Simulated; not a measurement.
**Single-point calculation of Ge2Sb2Te5**

The run: single-point calculation of Ge2Sb2Te5 (P-3m1, 9 atoms in the cell). Method and program: DFT PBEsol, scalar-relativistic, plane waves, PAW, PAW set soft_1, no spin polarisation.

The structure derives from a Materials Project entry. Figures and captions count atoms from 1; the log counts them from 0 in places.

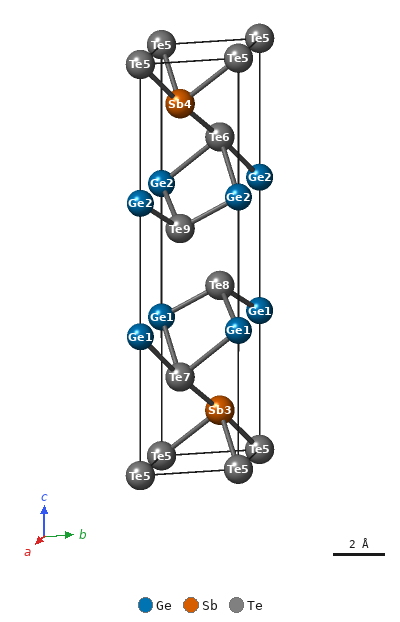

*The structure as given in the input (ball-and-stick view of the cell of the calculation, seen slightly off an axis; atoms are numbered from 1 in the order of the input).*

Near neighbours in the crystal (not all of them lie inside the picture): Ge has 6 Te at 2.72 to 3.07 Å; Sb has 6 Te at 2.90 to 3.04 Å; Te has 6 Sb at 3.04 Å; Te has 3 Ge at 3.07 Å and 3 Sb at 2.90 Å; Te has 3 Ge at 2.72 Å.

**Input file**
```yaml
crystal:
  lattice:
    - [4.0763, 0.0, 0.0]
    - [-2.03815, 3.5301793534, 0.0]
    - [0.0, 0.0, 16.5595]
  atoms:
    - { symbol: Ge, position: [0.0, 0.0, 0.3377431858] }
    - { symbol: Ge, position: [0.0, 0.0, 0.6622568142] }
    - { symbol: Sb, position: [0.3333333333, 0.6666666667, 0.1166512047] }
    - { symbol: Sb, position: [0.6666666667, 0.3333333333, 0.8833487953] }
    - { symbol: Te, position: [0.0, 0.0, 0.0] }
    - { symbol: Te, position: [0.3333333333, 0.6666666667, 0.7813977855] }
    - { symbol: Te, position: [0.6666666667, 0.3333333333, 0.2186022145] }
    - { symbol: Te, position: [0.3333333333, 0.6666666667, 0.420221294] }
    - { symbol: Te, position: [0.6666666667, 0.3333333333, 0.579778706] }
basis:
  ecutwfc: 420
kpoints:
  mp_grid: { grid: [9, 9, 2] }
hamiltonian:
  xc: pbesol
  pseudopotentials: { kind: paw, paw: { folder: soft_1 } }
scf:
  occupations: { method: gaussian, width: 0.03 }
output:
  forces: true
  stress: true
  eigenvalues: true
  write_density: true
  write_potential: true
  elf: true
  volumetric_format: npy
```

Machine: 2 threads of Arm Neoverse N1, 98 GiB of memory available, shared host.

Command:
```bash
dft run input.yaml --threads 2 --pin off --max-ram 4096MiB --backend cpu --events-out ev --progress --plain --runs-dir out
```

**Log**
```
Warning: [file] the record states the generating functional pbe (its physics header spells it `PBE`), which answers neither for hamiltonian.xc's functional nor for the pbesol family's — results may be inconsistent (PPs are generated against a specific XC)
Warning: [file] the record states the generating functional pbe (its physics header spells it `PBE`), which answers neither for hamiltonian.xc's functional nor for the pbesol family's — results may be inconsistent (PPs are generated against a specific XC)
Warning: [file] the record states the generating functional pbe (its physics header spells it `PBE`), which answers neither for hamiltonian.xc's functional nor for the pbesol family's — results may be inconsistent (PPs are generated against a specific XC)
Engine: dft, aarch64-unknown-linux-gnu
Pseudopotentials: kind: paw
Pseudopotential: Ge, paw, valence charge 14, recommended cutoff 420 eV (normal), [file]
Pseudopotential: Sb, paw, valence charge 15, recommended cutoff 420 eV (normal), [file]
Pseudopotential: Te, paw, valence charge 16, recommended cutoff 420 eV (normal), [file]
Functional definition: PBEsol
  exchange = pbesol_x
  correlation = pbesol_c
Crystal: 9 atoms, lattice volume = 238.292 Å³
Basis set: ecut = 420 eV, 4651 PW (Γ), exchange–correlation on 60×60×240 points (8 copies of the dense FFT grid, shifted against one another)
Bands: 83, of which v1, the nominal top of the filled ones, is band 69 counted from 1 (68 counted from 0)
Symmetry: 12 space group operations
Space group: P-3m1 (ITA 164), of the structure as read, at distance tolerance 6.2e-5 Å
k-points: 24 of 162
Non-local potential: Ge, projectors of the file, l = 0: 2, l = 1: 2, l = 2: 3, l = 3: 1
Non-local potential: Sb, projectors of the file, l = 0: 2, l = 1: 2, l = 2: 2, l = 3: 1
Non-local potential: Te, projectors of the file, l = 0: 2, l = 1: 2, l = 2: 2, l = 3: 1
PAW form: soft (Blöchl's): semilocal exchange-correlation on the pseudo side does not see the compensation charge
PAW frozen core: Ge, regenerated for the run's functional, and the local potential with it (the file was generated under x = pbe(κ = 0.804, μ = 0.2195149727645171), c = pbe(β = 0.06672455060314922))
PAW frozen core: Sb, regenerated for the run's functional, and the local potential with it (the file was generated under x = pbe(κ = 0.804, μ = 0.2195149727645171), c = pbe(β = 0.06672455060314922))
PAW frozen core: Te, regenerated for the run's functional, and the local potential with it (the file was generated under x = pbe(κ = 0.804, μ = 0.2195149727645171), c = pbe(β = 0.06672455060314922))
PAW one-centre angular grid: Ge, 590 points (default); XC on 64 Gauss nodes
PAW one-centre angular grid: Sb, 590 points (default); XC on 64 Gauss nodes
PAW one-centre angular grid: Te, 590 points (default); XC on 64 Gauss nodes
Initial density: superposition of atomic densities (chi_scale 0.1, normalization cell, long waves kept (reshape's long-wave potential 0.06 eV rms))
Initial wavefunctions: pseudopotential atomic-orbital guess
Functional: x = pbesol(κ = 0.804, μ = 0.12345679012345678), c = pbesol(β = 0.046)
SCF iter   1: F=—  HF=-55832.024501 eV  |F-HF|=—  |Δ(HF+E_count)|=         —  Δρ=1.71e-2  dr2=3.21e0  ethr=3.10e-3  ⟨swp⟩=6.5  Hψ=7679  notcnv=0  defer=11
preconditioner: auto → Resta (q_TF=auto, 2.491 Å⁻¹)  ε∞=4.5  [insulator: Δε(μ)=0.088 eV  Ē_g=8.910 eV  σ=0.030 eV  W_gap=0.70  n_scr=66 (ndim 8)  ℏωp=16.7 eV  f_vac=0.001  D(μ)=1.43/eV (n_scr^D=4)  ε∞_Penn≈4.5]
SCF iter   2: F=—  HF=-55831.768709 eV  |F-HF|=—  |Δ(HF+E_count)|=   2.56e-1  Δρ=1.01e-2  dr2=3.21e-1  ethr=2.33e-3  ⟨swp⟩=2.0  Hψ=2402  notcnv=0  defer=173
preconditioner: auto → Kerker (q_TF=auto, 2.491 Å⁻¹)  [metal: Δε(μ)=0.015 eV  Ē_g=8.904 eV  σ=0.030 eV  W_gap=0.27  n_scr=66 (ndim 8)  ℏωp=16.7 eV  f_vac=0.001  D(μ)=1.83/eV (n_scr^D=6)]
SCF iter   3: F=—  HF=-55831.735374 eV  |F-HF|=—  |Δ(HF+E_count)|=   3.33e-2  Δρ=5.80e-3  dr2=1.25e-1  ethr=2.33e-4  ⟨swp⟩=2.0  Hψ=1965  notcnv=0  defer=194
SCF iter   4: F=—  HF=-55831.716185 eV  |F-HF|=—  |Δ(HF+E_count)|=   1.92e-2  Δρ=1.14e-3  dr2=7.15e-3  ethr=9.04e-5  ⟨swp⟩=2.8  Hψ=2800  notcnv=0  defer=194
SCF iter   5: F=—  HF=-55831.714029 eV  |F-HF|=—  |Δ(HF+E_count)|=   2.16e-3  Δρ=6.44e-4  dr2=1.96e-3  ethr=5.18e-6  ⟨swp⟩=2.0  Hψ=2687  notcnv=0  defer=194
SCF iter   6: F=—  HF=-55831.713961 eV  |F-HF|=—  |Δ(HF+E_count)|=   6.84e-5  Δρ=2.26e-4  dr2=3.45e-4  ethr=1.42e-6  ⟨swp⟩=2.0  Hψ=2789  notcnv=0  defer=194
SCF iter   7: F=—  HF=-55831.713970 eV  |F-HF|=—  |Δ(HF+E_count)|=   9.91e-6  Δρ=7.46e-5  dr2=4.17e-5  ethr=2.50e-7  ⟨swp⟩=2.0  Hψ=2589  notcnv=0  defer=194
SCF iter   8: F=—  HF=-55831.714001 eV  |F-HF|=—  |Δ(HF+E_count)|=   3.03e-5  Δρ=2.88e-5  dr2=7.10e-6  ethr=3.02e-8  ⟨swp⟩=2.3  Hψ=2699  notcnv=0  defer=194
SCF iter   9: F=—  HF=-55831.714001 eV  |F-HF|=—  |Δ(HF+E_count)|=   3.44e-8  Δρ=1.11e-5  dr2=1.04e-6  ethr=5.15e-9  ⟨swp⟩=2.0  Hψ=2625  notcnv=0  defer=194
SCF iter  10: F=—  HF=-55831.714001 eV  |F-HF|=—  |Δ(HF+E_count)|=   4.78e-8  Δρ=4.84e-6  dr2=1.68e-7  ethr=7.51e-10  ⟨swp⟩=2.0  Hψ=2858  notcnv=0  defer=194
SCF iter  11: F=-55831.714001 eV  HF=-55831.714001 eV  |F-HF|=1.24e-8  |Δ(HF+E_count)|=   6.29e-9  Δρ=1.83e-6  dr2=1.53e-8  ethr=7.25e-11  ⟨swp⟩=16.7  Hψ=16541  notcnv=0
SCF 1 converged in 11 iterations: F = -55831.714001 eV  dr2 = 1.53e-8
  greatest PAW one-centre occupation: 0.998 electrons in one spin orbital (limit 2), on the Ge atom at site 1 (counted from 0), in its partial waves of l = 2
```

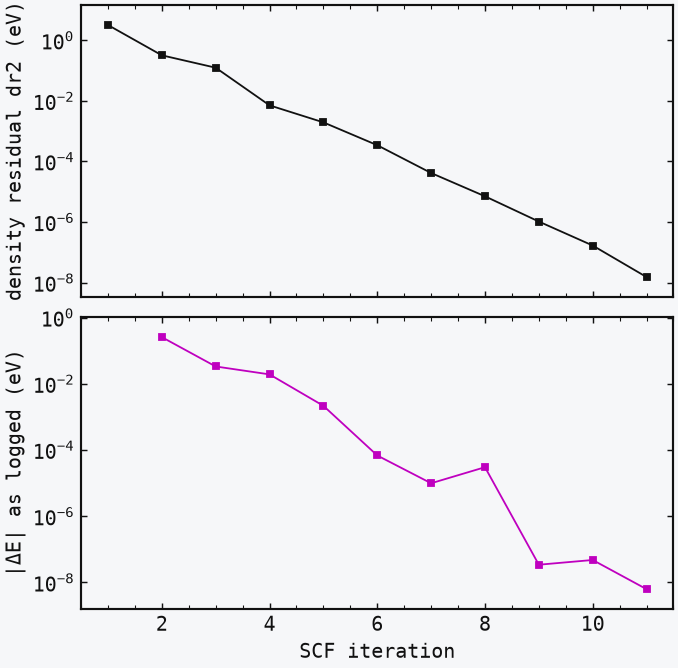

*Convergence of the self-consistent field: density residual dr2 and size of the energy change against the SCF iteration.*

The residual falls at every step.

```
SCF converged after 11 iterations
Free energy (F): -55831.714001 eV
Harris-Foulkes:  -55831.714001 eV  (|F-HF|=1.24e-8)
Internal energy: -55831.713152 eV  (E = F + TS)
E sigma→0 (E₀):  -55831.713576 eV
Entropy (-TS):   -0.000849 eV (-0.094 meV/atom)
Fermi energy:    11.415348 eV
--- Per-component energies (eV) ---
  E_band       = -1689.233365
  E_kinetic    = 1384.709032
  E_local      = -14613.343057  (includes V_loc(G=0)·N_el)
  E_nonlocal   = 1553.462373
  E_hartree    = 7035.229938
  E_xc         = -956.039566
  E_vxc        = -833.444326  (∫ρ·V_xc dr)
  E_paw        = -35832.392869  (= ΣΔE_a)
  E_vpaw       = -3251.081877  (= ΣTr[D̂ρ^β])
  E_aug_tail   = 0.000723  (compensation charges beyond the density's cutoff)
  E_ewald      = -14407.713368
  E_core_change = 4.373642  (= ΣΔE_core)
  E_smearing   = -0.000849  (= −TS)
  E_closure    = 0.000000  (closes the sum)
  Σ components = -55831.714001   (vs F -55831.714001, Δ=0.00e0)
--- Forces (eV/Å), atoms counted from 1 ---
  atom   1  Ge    -0.00000000     0.00000000    -0.40178540
  atom   2  Ge     0.00000000    -0.00000000     0.40178540
  atom   3  Sb    -0.00000000     0.00000000    -0.25137263
  atom   4  Sb     0.00000000    -0.00000000     0.25137263
  atom   5  Te     0.00000000    -0.00000000     0.00000000
  atom   6  Te    -0.00000000     0.00000000    -0.62805592
  atom   7  Te     0.00000000    -0.00000000     0.62805592
  atom   8  Te     0.00000000    -0.00000000     0.50387521
  atom   9  Te    -0.00000000     0.00000000    -0.50387521
  max |Σ_I F_I| component: 1.11e-16 eV/Å
--- Stress (GPa, compression-positive) ---
        6.359727       0.000000       0.000000
        0.000000       6.359727       0.000000
        0.000000       0.000000       6.534295
  P = ⅓ Tr σ = 6.4179 GPa (64.179 kbar)
--- Band table (eV; the first three rows and the last of 24) ---
  k-point 0: bands = ["-26.1988", "-26.1988", "-26.1988", "-26.1988", "-26.1944", "-26.1944", "-26.1914", "-26.1914", "-26.1914", "-26.1914", "-26.0008", "-25.9916", "-25.9916", "-25.9528", "-25.9528", "-25.8444", "-25.8444", "-25.8424", "-25.8424", "-25.8209", "-25.8209", "-25.8147", "-25.8147", "-25.8105", "-25.8087", "-18.4308", "-18.4308", "-18.4292", "-18.4292", "-18.4231", "-18.4224", "-18.4198", "-18.4198", "-18.4192", "-18.4192", "-13.5743", "-13.5743", "-13.5743", "-13.5743", "-13.5572", "-13.5572", "-13.5572", "-13.5572", "-13.5528", "-13.5528", "-3.1487", "-2.7130", "-2.2687", "-1.3856", "-1.1930", "1.6547", "2.7696", "4.9763", "5.1203", "8.5024", "8.8428", "8.8428", "8.9911", "8.9911", "9.1169", "9.3653", "9.3653", "9.4956", "9.4956", "9.7496", "9.7496", "10.2799", "10.5435", "11.3317", "11.3317", "11.3828", "12.0367", "12.3783", "12.3783", "12.6101", "13.1012", "13.1012", "13.4048", "13.7224", "13.9347", "13.9347", "15.0467", "16.2641"]
  k-point 1: bands = ["-26.1988", "-26.1988", "-26.1988", "-26.1988", "-26.1944", "-26.1944", "-26.1914", "-26.1914", "-26.1914", "-26.1914", "-26.0008", "-25.9916", "-25.9916", "-25.9527", "-25.9527", "-25.8444", "-25.8444", "-25.8424", "-25.8424", "-25.8209", "-25.8209", "-25.8147", "-25.8147", "-25.8105", "-25.8086", "-18.4308", "-18.4308", "-18.4292", "-18.4292", "-18.4230", "-18.4224", "-18.4198", "-18.4198", "-18.4192", "-18.4192", "-13.5743", "-13.5743", "-13.5743", "-13.5743", "-13.5572", "-13.5572", "-13.5572", "-13.5572", "-13.5528", "-13.5528", "-3.1310", "-2.7954", "-1.9695", "-1.8530", "-0.9177", "1.4519", "3.2566", "4.0718", "5.8483", "8.0427", "8.8433", "8.8433", "8.9908", "8.9908", "9.3325", "9.3325", "9.6188", "9.6188", "9.6484", "9.6484", "9.7415", "9.8820", "10.6353", "11.3701", "11.4046", "11.4046", "12.0493", "12.1808", "12.1808", "12.6277", "13.3066", "13.5292", "13.5292", "13.6223", "13.6223", "13.8116", "15.0820", "16.1860"]
  k-point 2: bands = ["-26.1989", "-26.1989", "-26.1987", "-26.1987", "-26.1942", "-26.1942", "-26.1914", "-26.1914", "-26.1911", "-26.1911", "-26.0006", "-25.9918", "-25.9917", "-25.9527", "-25.9523", "-25.8444", "-25.8441", "-25.8424", "-25.8419", "-25.8212", "-25.8211", "-25.8151", "-25.8145", "-25.8102", "-25.8083", "-18.4316", "-18.4302", "-18.4300", "-18.4286", "-18.4225", "-18.4219", "-18.4200", "-18.4195", "-18.4194", "-18.4188", "-13.5749", "-13.5749", "-13.5739", "-13.5738", "-13.5575", "-13.5575", "-13.5572", "-13.5572", "-13.5525", "-13.5524", "-3.0170", "-2.5861", "-2.1461", "-1.2725", "-1.0998", "1.7050", "2.8021", "4.7082", "4.9339", "7.5811", "8.0325", "8.1407", "8.2339", "8.3747", "8.6305", "8.7127", "9.2234", "9.3337", "9.5208", "9.8691", "10.1405", "10.1804", "10.7158", "11.4940", "11.6250", "11.7853", "12.1368", "12.4390", "12.6102", "13.0430", "13.4350", "13.7654", "13.8317", "13.9215", "14.1063", "14.4219", "15.0403", "15.6192"]
  k-point 23: bands = ["-26.1990", "-26.1990", "-26.1989", "-26.1989", "-26.1924", "-26.1924", "-26.1899", "-26.1899", "-26.1899", "-26.1899", "-25.9988", "-25.9924", "-25.9924", "-25.9507", "-25.9507", "-25.8433", "-25.8410", "-25.8410", "-25.8395", "-25.8241", "-25.8196", "-25.8196", "-25.8136", "-25.8068", "-25.8068", "-18.4335", "-18.4335", "-18.4322", "-18.4299", "-18.4182", "-18.4182", "-18.4179", "-18.4175", "-18.4169", "-18.4169", "-13.5776", "-13.5776", "-13.5728", "-13.5728", "-13.5584", "-13.5584", "-13.5580", "-13.5580", "-13.5495", "-13.5494", "-0.5825", "-0.5825", "-0.4123", "-0.1127", "-0.1127", "1.0145", "1.0145", "2.1611", "2.2869", "5.1197", "5.3155", "5.3155", "6.1228", "6.1411", "6.1411", "6.8916", "6.8916", "7.2648", "8.7566", "8.7566", "9.4076", "9.5097", "9.5097", "9.7236", "12.6608", "12.6608", "13.0072", "13.5962", "13.7214", "13.7214", "16.0386", "16.0386", "16.1250", "16.3148", "16.4417", "16.4417", "16.7420", "16.7515"]
```

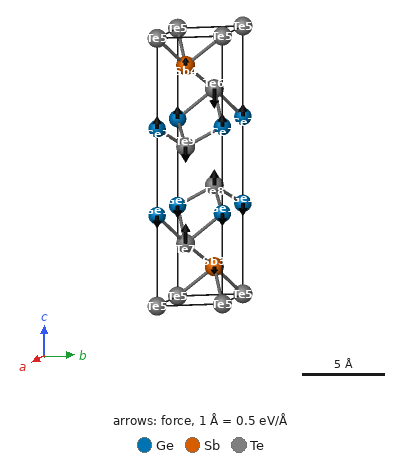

*Forces on the atoms as black arrows (ball-and-stick view of the cell of the calculation, seen slightly off an axis; atoms are numbered from 1 in the order of the input).*

The largest act on Te6, Te7 (0.63 eV/Å); Te8, Te9 (0.50 eV/Å); Ge1, Ge2 (0.40 eV/Å); Sb3, Sb4 (0.25 eV/Å). The geometry is not a stationary point of this energy.

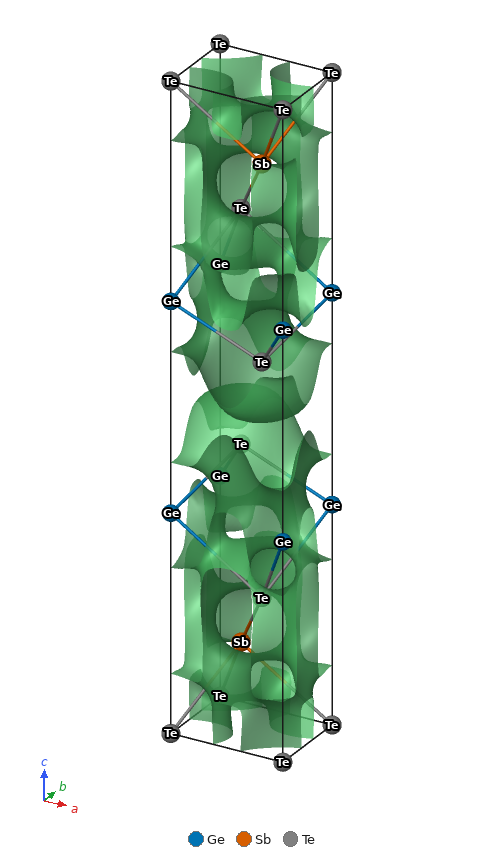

*Isosurface of the valence pseudo-density at 0.15 e/Å³ (green), seen slightly off an axis. Sticks mark near contacts. The outline is the cell set on symmetry axes.*

At this value the density is joined into sheets; it holds about 95 % of the electrons treated as valence (semicore included). On the grid the lowest density along these lines, outside the cores, is 0.39 e/Å³ (Ge–Te, 2.72 Å), 0.36 e/Å³ (Sb–Te, 2.90 Å), 0.27 e/Å³ (Sb–Te, 3.04 Å) and 0.21 e/Å³ (Ge–Te, 3.07 Å). Core electrons are frozen (PAW), so the fields are smoothed inside the atomic spheres.

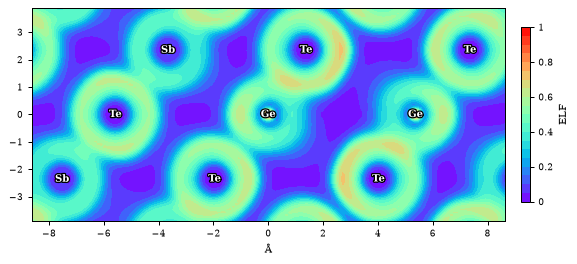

*ELF on the (110) plane of the conventional cell.*

Atoms in the plane: Ge, Sb and Te. Ge–Te (2.72 Å): the ELF peaks at about 0.70 between the atoms. Sb–Te (3.04 Å): the ELF is about 0.50 at the midpoint. Ge–Te (3.07 Å): the ELF peaks at about 0.60 in the valence shell of Te, 1.2 Å from its nucleus, and drops to about 0.40 between the two atoms. The strong features right at Ge lie inside the PAW spheres (semicore, d or f shells) and say nothing about bonding.

**Summary**

| quantity | value |
| --- | --- |
| outcome | converged |
| space group (tolerance 0.01 Å) | P-3m1 (164) |
| electrons treated | 138 |
| free energy | −55831.7140 eV |
| Fermi energy | 11.415 eV |
| gap on the k-point mesh | none (metallic) |
| pressure | 6.42 GPa |
| largest force (length of the vector) | 0.628 eV/Å |
| wall time | 37 s (CPU time 73 s) |
| peak memory | 0.74 GiB |

**Remarks**

The program warns: the PAW datasets were made with another functional. The cell is under a pressure of 6.4 GPa at this level, so it is not at its equilibrium volume.
